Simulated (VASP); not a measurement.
# Interstitial F in a supercell of TiPt3, part 5 of 5

How easily does interstitial F form in TiPt3? The host is relaxed first, then a supercell is run with and without the defect. The start is a cell from a database of measured crystal structures.

VASP 6.6.1, plane waves and PAW; the level of theory is named at each step.

So far. Step 7 (Reference Ti): The run ended after 6 ionic steps, 0.054 eV below its first step, once forces and stress met EDIFFG = -0.02. Step 7 (Reference Ti): Energy at zero smearing: -16.56422 eV.

The database entry behind the starting cell is an old determination (1943), so it need not match the best structure at ambient conditions.

## 8. Relaxing the defect

This step: PBEsol, no spin polarisation; plane waves and PAW (Pt, Ti, F) (VASP 6.6.1).

System of this step: Ti8Pt24F. The cell holds 33 atoms: 24 Pt, 8 Ti and 1 F. Cell: a = 7.789 Å, b = 7.789 Å, c = 7.789 Å, α = 90.0°, β = 90.0°, γ = 90.0°. It derives from TiPt3. Nearest the centre at fractional (0.000, 0.000, 0.250): F33 at 0.00 Å, Pt13 at 1.95 Å, Pt19 at 1.95 Å, Pt9 at 1.95 Å, Ti25 at 1.95 Å, Ti26 at 1.95 Å, Pt17 at 1.95 Å, Pt1 at 3.37 Å.

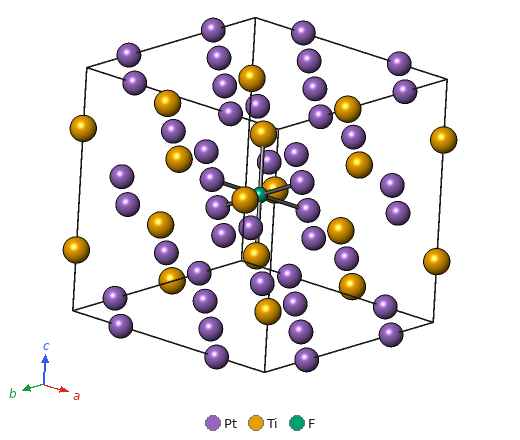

The cell of this step (platinum purple, titanium orange, fluorine teal). Some periodic images of atoms are drawn too.

The host is treated as a metal, since its gap is under 0.3 eV or closed. The run keeps 16 symmetry operations, which cuts the number of k-points but bars distortions that break them. The atoms relax at the host's fixed cell.

The input, INCAR:

```
SYSTEM = Ti8Pt24F
PREC = Normal
ENCUT = 400
EDIFF = 1E-05
NELM = 120
ISMEAR = 1
SIGMA = 0.2
LREAL = Auto
ALGO = Fast
GGA = PS
NBANDS = 164
LASPH = .TRUE.
LORBIT = 11
LWAVE = .FALSE.
LCHARG = .TRUE.
KPAR = 4
IBRION = 2
NSW = 50
ISIF = 2
EDIFFG = -0.03
POTIM = 0.4
MAXMIX = 40
ISYM = 2
```

The input, POSCAR:

```
Ti8Pt24F
1.0
    7.7892023886      0.0000000000      0.0000000000
    0.0000000000      7.7892023886      0.0000000000
    0.0000000000      0.0000000000      7.7892023886
Pt Ti F
24 8 1
Direct
    0.2500000000      0.2500000000      0.0000000000
    0.2500000000      0.2500000000      0.5000000000
    0.2500000000      0.7500000000      0.0000000000
    0.2500000000      0.7500000000      0.5000000000
    0.7500000000      0.2500000000      0.0000000000
    0.7500000000      0.2500000000      0.5000000000
    0.7500000000      0.7500000000      0.0000000000
    0.7500000000      0.7500000000      0.5000000000
    0.2500000000      0.0000000000      0.2500000000
    0.2500000000      0.0000000000      0.7500000000
    0.2500000000      0.5000000000      0.2500000000
    0.2500000000      0.5000000000      0.7500000000
    0.7500000000      0.0000000000      0.2500000000
    0.7500000000      0.0000000000      0.7500000000
    0.7500000000      0.5000000000      0.2500000000
    0.7500000000      0.5000000000      0.7500000000
    0.0000000000      0.2500000000      0.2500000000
    0.0000000000      0.2500000000      0.7500000000
    0.0000000000      0.7500000000      0.2500000000
    0.0000000000      0.7500000000      0.7500000000
    0.5000000000      0.2500000000      0.2500000000
    0.5000000000      0.2500000000      0.7500000000
    0.5000000000      0.7500000000      0.2500000000
    0.5000000000      0.7500000000      0.7500000000
    0.0000000000      0.0000000000      0.0000000000
    0.0000000000      0.0000000000      0.5000000000
    0.0000000000      0.5000000000      0.0000000000
    0.0000000000      0.5000000000      0.5000000000
    0.5000000000      0.0000000000      0.0000000000
    0.5000000000      0.0000000000      0.5000000000
    0.5000000000      0.5000000000      0.0000000000
    0.5000000000      0.5000000000      0.5000000000
    0.0000000000      0.0000000000      0.2500000000
```

The input, KPOINTS:

```
Automatic mesh
0
Monkhorst-Pack
3 3 3
0 0 0
```

PAW data sets: Pt, Ti and F (PBE family, release 64).

Launch:

```console
$ mpirun -np 4 vasp_std
```

Log:

```text
[banner, memory and clock lines left out]
running    4 mpi-ranks, on    1 nodes
 distrk:  each k-point on    1 cores,    4 groups
 distr:  one band on    1 cores,    1 groups

 POSCAR found type information on POSCAR PtTiF
 POSCAR found :  3 types and      33 ions
 [... a notice as in an earlier step ...]

 LDA part: xc-table for (Slater+PW92), standard interpolation
 POSCAR, INCAR and KPOINTS ok, starting setup
 FFT: planning ... GRIDC
 FFT: planning ... GRID_SOFT
 FFT: planning ... GRID
 WAVECAR not read
 entering main loop
       N       E                     dE             d eps       ncg     rms          rms(c)
DAV:   1     0.222318554018E+04    0.22232E+04   -0.10391E+05  2016   0.136E+03
DAV:   2     0.107133178815E+03   -0.21161E+04   -0.19972E+04  1980   0.353E+02
DAV:   3    -0.240844061397E+03   -0.34798E+03   -0.32587E+03  2584   0.123E+02
DAV:   4    -0.281352525067E+03   -0.40508E+02   -0.38301E+02  2680   0.395E+01
DAV:   5    -0.283779685463E+03   -0.24272E+01   -0.23555E+01  2688   0.807E+00    0.790E+01
RMM:   6    -0.261788614213E+03    0.21991E+02   -0.95572E+01  1982   0.276E+01    0.345E+01
RMM:   7    -0.265681129517E+03   -0.38925E+01   -0.61943E+01  1973   0.245E+01    0.323E+01
RMM:   8    -0.256564602900E+03    0.91165E+01   -0.23787E+01  1989   0.157E+01    0.107E+01
RMM:   9    -0.256851982824E+03   -0.28738E+00   -0.14910E+01  2136   0.593E+00    0.681E+00
RMM:  10    -0.256890632196E+03   -0.38649E-01   -0.31793E+00  2348   0.348E+00    0.667E+00
RMM:  11    -0.256379798688E+03    0.51083E+00   -0.47972E-01  2198   0.176E+00    0.365E+00
RMM:  12    -0.256311347114E+03    0.68452E-01   -0.29180E-01  2337   0.943E-01    0.244E+00
RMM:  13    -0.256280013532E+03    0.31334E-01   -0.18538E-01  2425   0.766E-01    0.117E+00
RMM:  14    -0.256276279029E+03    0.37345E-02   -0.36587E-02  2316   0.420E-01    0.768E-01
RMM:  15    -0.256274605728E+03    0.16733E-02   -0.20140E-02  2596   0.242E-01    0.350E-01
RMM:  16    -0.256274099945E+03    0.50578E-03   -0.40023E-03  2573   0.131E-01    0.181E-01
RMM:  17    -0.256273994704E+03    0.10524E-03   -0.10218E-03  2480   0.862E-02    0.803E-02
RMM:  18    -0.256273811757E+03    0.18295E-03    0.91847E-04  2242   0.481E-02    0.491E-02
RMM:  19    -0.256273707085E+03    0.10467E-03    0.94694E-04  2327   0.239E-02    0.160E-02
RMM:  20    -0.256273608516E+03    0.98569E-04    0.97876E-04  1494   0.122E-02    0.122E-02
RMM:  21    -0.256273524125E+03    0.84391E-04    0.82362E-04  1364   0.863E-03    0.810E-03
RMM:  22    -0.256273452819E+03    0.71305E-04    0.70961E-04  1329   0.533E-03    0.843E-03
RMM:  23    -0.256273392665E+03    0.60155E-04    0.58777E-04  1316   0.494E-03    0.392E-03
RMM:  24    -0.256273342315E+03    0.50350E-04    0.50067E-04  1069   0.286E-03    0.329E-03
RMM:  25    -0.256273299929E+03    0.42386E-04    0.41995E-04  1067   0.331E-03    0.133E-03
RMM:  26    -0.256273263993E+03    0.35936E-04    0.35735E-04   770   0.195E-03    0.529E-04
RMM:  27    -0.256273233512E+03    0.30481E-04    0.30376E-04   642   0.169E-03    0.859E-04
RMM:  28    -0.256273205774E+03    0.27738E-04    0.27526E-04   563   0.156E-03    0.101E-03
RMM:  29    -0.256273183103E+03    0.22671E-04    0.22421E-04   549   0.148E-03    0.203E-03
RMM:  30    -0.256273161682E+03    0.21422E-04    0.21193E-04   525   0.148E-03    0.179E-03
RMM:  31    -0.256273144364E+03    0.17317E-04    0.17179E-04   645   0.155E-03    0.143E-03
RMM:  32    -0.256273128645E+03    0.15719E-04    0.15653E-04   488   0.136E-03    0.177E-03
RMM:  33    -0.256273115174E+03    0.13471E-04    0.13407E-04   497   0.137E-03    0.192E-03
RMM:  34    -0.256273103177E+03    0.11997E-04    0.11960E-04   476   0.136E-03    0.215E-03
RMM:  35    -0.256273092561E+03    0.10615E-04    0.10584E-04   464   0.136E-03    0.238E-03
RMM:  36    -0.256273083386E+03    0.91751E-05    0.91605E-05   460   0.136E-03
   1 F= -.25627308E+03 E0= -.25631294E+03  d E =-.256273E+03
 curvature:   0.00 expect dE= 0.000E+00 dE for cont linesearch  0.000E+00
 trial: gam= 0.00000 g(F)=  0.115E+02 g(S)=  0.000E+00 ort = 0.000E+00 (trialstep = 0.100E+01)
 search vector abs. value=  0.115E+02
 bond charge predicted
       N       E                     dE             d eps       ncg     rms          rms(c)
DAV:   1    -0.255488081932E+03    0.78501E+00   -0.26044E+03  1968   0.106E+02    0.176E+01
RMM:   2    -0.263383128030E+03   -0.78950E+01   -0.80340E+01  2044   0.239E+01    0.222E+01
RMM:   3    -0.261557662847E+03    0.18255E+01   -0.26407E+01  2093   0.147E+01    0.842E+00
RMM:   4    -0.264804674335E+03   -0.32470E+01   -0.20790E+01  2173   0.125E+01    0.174E+01
RMM:   5    -0.271525196998E+03   -0.67205E+01   -0.15947E+01  2245   0.704E+00    0.245E+01
RMM:   6    -0.272154469820E+03   -0.62927E+00   -0.26554E+00  2554   0.291E+00    0.246E+01
RMM:   7    -0.271790274944E+03    0.36419E+00   -0.34094E-01  2327   0.114E+00    0.245E+01
RMM:   8    -0.265509658897E+03    0.62806E+01   -0.62801E+00  3036   0.548E+00    0.188E+01
RMM:   9    -0.264243119119E+03    0.12665E+01   -0.76892E-01  2196   0.200E+00    0.152E+01
RMM:  10    -0.264626191724E+03   -0.38307E+00   -0.20062E-01  2055   0.109E+00    0.160E+01
RMM:  11    -0.264014332749E+03    0.61186E+00   -0.19928E-01  2220   0.107E+00    0.151E+01
RMM:  12    -0.264043770060E+03   -0.29437E-01   -0.45868E-02  2413   0.343E-01    0.152E+01
RMM:  13    -0.263797634799E+03    0.24614E+00   -0.45336E-02  2237   0.502E-01    0.148E+01
RMM:  14    -0.263160036035E+03    0.63760E+00   -0.24725E-01  2889   0.957E-01    0.135E+01
RMM:  15    -0.262828016438E+03    0.33202E+00   -0.83657E-02  2538   0.571E-01    0.126E+01
RMM:  16    -0.262517818174E+03    0.31020E+00   -0.93126E-02  2635   0.584E-01    0.117E+01
RMM:  17    -0.262204174915E+03    0.31364E+00   -0.12349E-01  2751   0.681E-01    0.109E+01
RMM:  18    -0.262187132443E+03    0.17042E-01   -0.11783E-02  2600   0.154E-01    0.109E+01
RMM:  19    -0.262215131259E+03   -0.27999E-01   -0.12635E-03  2210   0.779E-02    0.109E+01
RMM:  20    -0.262276643650E+03   -0.61512E-01   -0.73922E-03  2556   0.155E-01    0.110E+01
RMM:  21    -0.262005812086E+03    0.27083E+00   -0.39915E-01  3699   0.153E+00    0.100E+01
RMM:  22    -0.261536848943E+03    0.46896E+00   -0.29589E-01  3636   0.116E+00    0.845E+00
RMM:  23    -0.261127951759E+03    0.40890E+00   -0.35056E-01  3674   0.120E+00    0.656E+00
RMM:  24    -0.261154083467E+03   -0.26132E-01   -0.50858E-02  3455   0.460E-01    0.632E+00
RMM:  25    -0.260811257997E+03    0.34283E+00   -0.81873E-01  3710   0.198E+00    0.284E+00
RMM:  26    -0.260870150942E+03   -0.58893E-01   -0.10538E-01  3560   0.756E-01    0.290E+00
RMM:  27    -0.260912210181E+03   -0.42059E-01   -0.36916E-02  3310   0.415E-01    0.334E+00
RMM:  28    -0.260821942242E+03    0.90268E-01   -0.12065E-01  3590   0.773E-01    0.237E+00
RMM:  29    -0.260771720950E+03    0.50221E-01   -0.83575E-02  3529   0.502E-01    0.130E+00
RMM:  30    -0.260785916990E+03   -0.14196E-01   -0.10685E-02  2788   0.224E-01    0.155E+00
RMM:  31    -0.260786260609E+03   -0.34362E-03   -0.14693E-02  3097   0.250E-01    0.147E+00
RMM:  32    -0.260776375804E+03    0.98848E-02   -0.36472E-03  2347   0.130E-01    0.124E+00
RMM:  33    -0.260762630686E+03    0.13745E-01   -0.20836E-02  3086   0.266E-01    0.802E-01
RMM:  34    -0.260759851570E+03    0.27791E-02   -0.27604E-03  2491   0.875E-02    0.659E-01
RMM:  35    -0.260762806176E+03   -0.29546E-02   -0.12098E-03  2222   0.899E-02    0.800E-01
RMM:  36    -0.260756387049E+03    0.64191E-02   -0.15095E-02  3277   0.248E-01    0.475E-01
RMM:  37    -0.260756450797E+03   -0.63748E-04   -0.30955E-04  2339   0.288E-02    0.474E-01
RMM:  38    -0.260756605688E+03   -0.15489E-03   -0.74861E-05  1960   0.250E-02    0.476E-01
RMM:  39    -0.260756601294E+03    0.43939E-05   -0.13121E-05  1516   0.124E-02
   2 F= -.26075660E+03 E0= -.26078279E+03  d E =-.448352E+01
[... from here on, the cycles between the ionic steps are left out ...]
   3 F= -.26083958E+03 E0= -.26086820E+03  d E =-.456650E+01
   4 F= -.26084040E+03 E0= -.26086905E+03  d E =-.456732E+01
   5 F= -.26120178E+03 E0= -.26122834E+03  d E =-.361380E+00
   6 F= -.26120865E+03 E0= -.26123486E+03  d E =-.368254E+00
   7 F= -.26123580E+03 E0= -.26126140E+03  d E =-.271450E-01
   8 F= -.26124520E+03 E0= -.26127047E+03  d E =-.365424E-01
   9 F= -.26124526E+03 E0= -.26127053E+03  d E =-.366062E-01
  10 F= -.26124526E+03 E0= -.26127055E+03  d E =-.366093E-01
  11 F= -.26125043E+03 E0= -.26127578E+03  d E =-.516504E-02
  12 F= -.26125076E+03 E0= -.26127615E+03  d E =-.549690E-02
  13 F= -.26125077E+03 E0= -.26127615E+03  d E =-.550115E-02
  14 F= -.26125077E+03 E0= -.26127615E+03  d E =-.550237E-02
  15 F= -.26125116E+03 E0= -.26127655E+03  d E =-.388975E-03
  16 F= -.26125115E+03 E0= -.26127655E+03  d E =-.386785E-03
 curvature:  -0.75 expect dE=-0.137E-03 dE for cont linesearch -0.890E-06
 trial: gam= 0.27295 g(F)=  0.183E-03 g(S)=  0.000E+00 ort = 0.265E-04 (trialstep = 0.130E+01)
 search vector abs. value=  0.242E-03
 bond charge predicted
       N       E                     dE             d eps       ncg     rms          rms(c)
DAV:   1    -0.261251306412E+03   -0.15146E-03   -0.28876E-02  1996   0.351E-01    0.547E-02
RMM:   2    -0.261251301136E+03    0.52767E-05   -0.34242E-04  2004   0.630E-02    0.373E-02
RMM:   3    -0.261251306705E+03   -0.55698E-05   -0.12355E-04  2099   0.271E-02    0.113E-02
RMM:   4    -0.261251308443E+03   -0.17380E-05   -0.28720E-05  1290   0.138E-02
  17 F= -.26125131E+03 E0= -.26127668E+03  d E =-.155056E-03
 trial-energy change:   -0.000155  1 .order   -0.000142   -0.000247   -0.000038
 step:   1.5326(harm=  1.5326)  dis= 0.00257  next Energy=  -261.251299 (dE=-0.146E-03)
 reached required accuracy - stopping structural energy minimisation
```

Wall time 10 min (4 MPI ranks of Intel Xeon 6975P-C (Granite Rapids), shared host); peak memory 1.7 GiB.

From OUTCAR (step 8):

```text
   k-points           NKPTS =      6   k-points in BZ     NKDIM =      6   number of bands    NBANDS=    164

   NELECT =     279.0000    total number of electrons

 E-fermi :  10.2758

 k-point     1 :       0.0000    0.0000    0.0000
  band No.  band energies     occupation
    ...
    140      10.2980      0.81394
    141      10.3090      0.72381
    142      10.3272      0.58087
    143      10.3272      0.58087
    144      10.3290      0.56719
    145      10.3737      0.27192
    146      10.3737      0.27192
    147      10.4478     -0.00764
    148      10.4715     -0.04547
    149      10.5378     -0.06893
    ...

  Total       28.7005997     28.7005997      6.8297249      0.0000000      0.0000000      0.0000000
  in kB       97.3021842     97.3021842     23.1544691      0.0000000      0.0000000      0.0000000
  external PRESSURE =      72.5862792 kB  Pullay stress =       0.0000000 kB

 POSITION                                       TOTAL-FORCE (eV/Angst)
 -----------------------------------------------------------------------------------
      1.92505      1.92505      0.01178         0.000349      0.000349     -0.000190
      1.92505      1.92505      3.88282         0.000349      0.000349      0.000190
      1.92505      5.86416      0.01178         0.000349     -0.000349     -0.000190
      1.92505      5.86416      3.88282         0.000349     -0.000349      0.000190
      5.86416      1.92505      0.01178        -0.000349      0.000349     -0.000190
      5.86416      1.92505      3.88282        -0.000349      0.000349      0.000190
      5.86416      5.86416      0.01178        -0.000349     -0.000349     -0.000190
      5.86416      5.86416      3.88282        -0.000349     -0.000349      0.000190
      2.26796      0.00000      1.94730         0.000033      0.000000      0.000000
      1.93443      0.00000      5.84190        -0.000128     -0.000000     -0.000000
      2.04609      3.89460      1.94730        -0.000780      0.000000      0.000000
      1.94915      3.89460      5.84190        -0.002937      0.000000      0.000000
      5.52124      0.00000      1.94730        -0.000033      0.000000      0.000000
      5.85477      0.00000      5.84190         0.000128      0.000000     -0.000000
      5.74312      3.89460      1.94730         0.000780      0.000000      0.000000
      5.84006      3.89460      5.84190         0.002937      0.000000      0.000000
      0.00000      2.26796      1.94730         0.000000      0.000033      0.000000
      0.00000      1.93443      5.84190        -0.000000     -0.000128     -0.000000
      0.00000      5.52124      1.94730         0.000000     -0.000033      0.000000
      0.00000      5.85477      5.84190        -0.000000      0.000128      0.000000
      3.89460      2.04609      1.94730         0.000000     -0.000780      0.000000
      3.89460      1.94915      5.84190        -0.000000     -0.002937     -0.000000
      3.89460      5.74312      1.94730        -0.000000      0.000780      0.000000
      3.89460      5.84006      5.84190        -0.000000      0.002937     -0.000000
[...]
-----------------------------------------------------------------------------------
    total drift:                                0.000000      0.000000      0.000000

  FREE ENERGIE OF THE ION-ELECTRON SYSTEM (eV)
  ---------------------------------------------------
  free  energy   TOTEN  =      -261.2513084433 eV

  energy  without entropy=     -261.3274260809  energy(sigma->0) =     -261.27668099

[... 5 parts as in an earlier step ...]

[... 12 further parts left out ...]
```

This run has no spin polarisation, although Ti can carry a moment. Its electron count is odd, so without a moment it is a metal by construction. The run keeps the 16 symmetry operations of its start, so it cannot find a distortion of lower symmetry.

Step by step:

| step | energy less that of the first step (eV) | largest force (eV/Å) |
| --- | --- | --- |
| 1 | 0.0000 | 8.3376 |
| 2 | -4.4835 | 2.2981 |
| 3 | -4.5665 | 1.8724 |
| 4 | -4.5673 | 1.9176 |
| 5 | -4.9287 | 0.2592 |
| 6 | -4.9356 | 0.3050 |
| 7 | -4.9627 | 0.1542 |
| 8 | -4.9721 | 0.1445 |
| 9 | -4.9722 | 0.1568 |
| 10 | -4.9722 | 0.1449 |
| 11 | -4.9773 | 0.0486 |
| 12 | -4.9777 | 0.0401 |
| 13 | -4.9777 | 0.0386 |
| 14 | -4.9777 | 0.0395 |
| 15 | -4.9781 | 0.0353 |
| 16 | -4.9781 | 0.0354 |
| 17 | -4.9782 | 0.0071 |

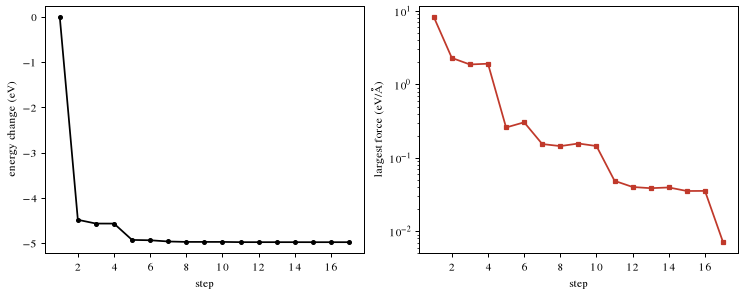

Energy and largest force along the relaxation.

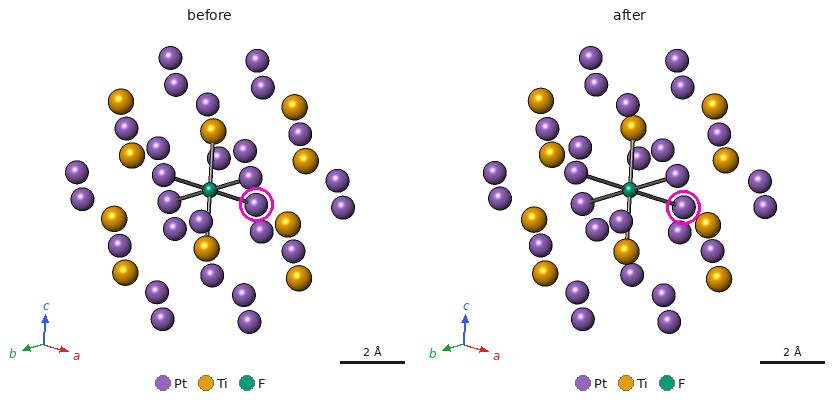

Before and after: the atoms that start within 5 Å of the centre. Pt9, which moves most, is ringed if it is among them.

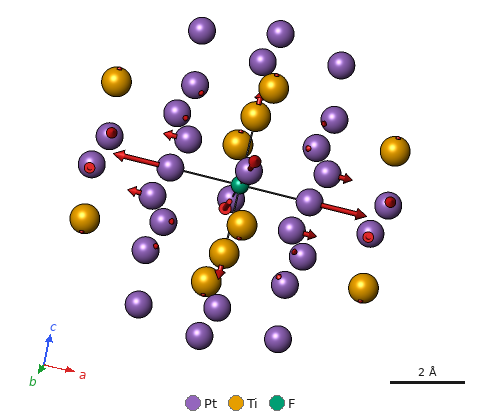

Displacements in the relaxation near the centre, exaggerated; the longest in the cell stands for 0.32 Å.

The atoms that moved most (Å):

| atom | dx | dy | dz | length |
| --- | --- | --- | --- | --- |
| Pt13 | -0.321 | 0.000 | 0.000 | 0.321 |
| Pt9 | 0.321 | 0.000 | 0.000 | 0.321 |
| Pt19 | 0.000 | -0.321 | 0.000 | 0.321 |
| Pt17 | 0.000 | 0.321 | 0.000 | 0.321 |
| Ti25 | 0.000 | 0.000 | -0.102 | 0.102 |
| Ti26 | 0.000 | 0.000 | 0.102 | 0.102 |
| Pt11 | 0.099 | 0.000 | 0.000 | 0.099 |
| Pt21 | 0.000 | 0.099 | 0.000 | 0.099 |

The relaxed structure:

```
Pt Ti F
1.0
     7.78920    0.00000    0.00000
     0.00000    7.78920    0.00000
     0.00000    0.00000    7.78920
Pt Ti F
24 8 1
Direct
  0.24714 0.24714 0.00151
  0.24714 0.24714 0.49849
  0.24714 0.75286 0.00151
  0.24714 0.75286 0.49849
  0.75286 0.24714 0.00151
  0.75286 0.24714 0.49849
  0.75286 0.75286 0.00151
  0.75286 0.75286 0.49849
  0.29117 0.00000 0.25000
  0.24835 0.00000 0.75000
  0.26268 0.50000 0.25000
  0.25024 0.50000 0.75000
  0.70883 0.00000 0.25000
  0.75165 0.00000 0.75000
  0.73732 0.50000 0.25000
  0.74976 0.50000 0.75000
  0.00000 0.29117 0.25000
  0.00000 0.24835 0.75000
  0.00000 0.70883 0.25000
  0.00000 0.75165 0.75000
  0.50000 0.26268 0.25000
  0.50000 0.25024 0.75000
  0.50000 0.73732 0.25000
  0.50000 0.74976 0.75000
  0.00000 0.00000 0.98694
  0.00000 0.00000 0.51306
  0.00000 0.50000 0.99688
  0.00000 0.50000 0.50312
  0.50000 0.00000 0.99688
  0.50000 0.00000 0.50312
  0.50000 0.50000 0.00050
  0.50000 0.50000 0.49950
  0.00000 0.00000 0.25000
```

This step gave:

| Item | Value |
| --- | --- |
| electronic cycles | 158 |
| electrons | 279 |
| free energy (TOTEN) | -261.2513 eV |
| energy at zero smearing | -261.2767 eV |
| Fermi energy | 10.28 eV |

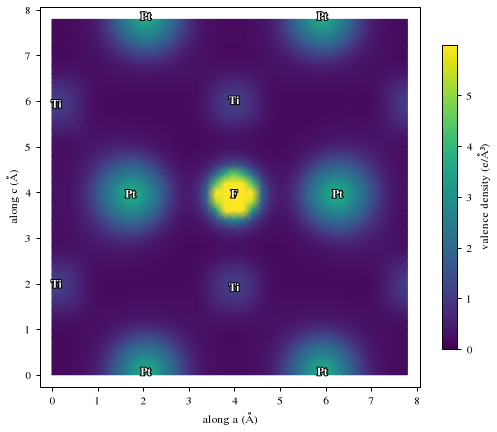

Valence density in the ac plane at fractional y = 0.000, through the centre, with atoms of Pt and Ti and F within 0.45 Å of it. It is the smooth field of the valence electrons, not physical close to the nuclei.

The run ended after 17 ionic steps, 4.978 eV below its first step, once the forces on the free atoms met EDIFFG = -0.03.

F is held at its start by the symmetry kept, and its nearest atoms are 2 Ti and 4 Pt at 2.05 to 2.27 Å.

## 9. Formation energies

This step: point defect, PBEsol; plane waves and PAW (VASP 6.6.1).

This step runs nothing: it gathers the runs above.

This step gave:

| Item | Value |
| --- | --- |
| formation energy of the neutral defect | 1.634 eV |
| host formation enthalpy | -0.8615 eV/atom |

Formation energy:

| formation energy (eV) | largest move (Å) |
| --- | --- |
| 1.634 | 0.3207 |

E_f is E(defect cell) less E(perfect cell), corrected for the atoms exchanged with their references.

References, in eV an atom: F -1.929 (F2 molecule), Pt -6.965 (crystal Fm-3m) and Ti -8.282 (crystal P6_3/mmc). They were run at the supercell's cutoff and functional, without U, and count both elements from their own phases.

## 10. Outcome

```
formation energy at charge 0 : 1.634 eV
host formation enthalpy      : -0.862 eV/atom
```

Interstitial F costs 1.63 eV at the one site run, which need not be the lowest, with every exchanged atom at the energy of its element. F is held at its start by the symmetry kept, and its nearest atoms are 2 Ti and 4 Pt at 2.05 to 2.27 Å. With metallic smearing the value can move by tenths of an eV with the k mesh. The supercell of 32 atoms is small, so interactions between images remain.

[Lines on the potential files, build, host, timing and source positions are cut from VASP's logs without a mark.]

[Logs are printed without paths, hosts, clocks, repeated set-up lines and the standing remarks that a program may print on its own settings, such as how far it seeks lower states.]

[Hosts, paths, dates, database ids (printed as entryN), source tags and the programs' standing remarks are cut or masked in the printed files.]

[Runs that stopped without an error message from VASP are left out.]

[In band tables of VASP the shares of atoms and orbitals are scaled to a sum of 1 inside the atoms' spheres.]
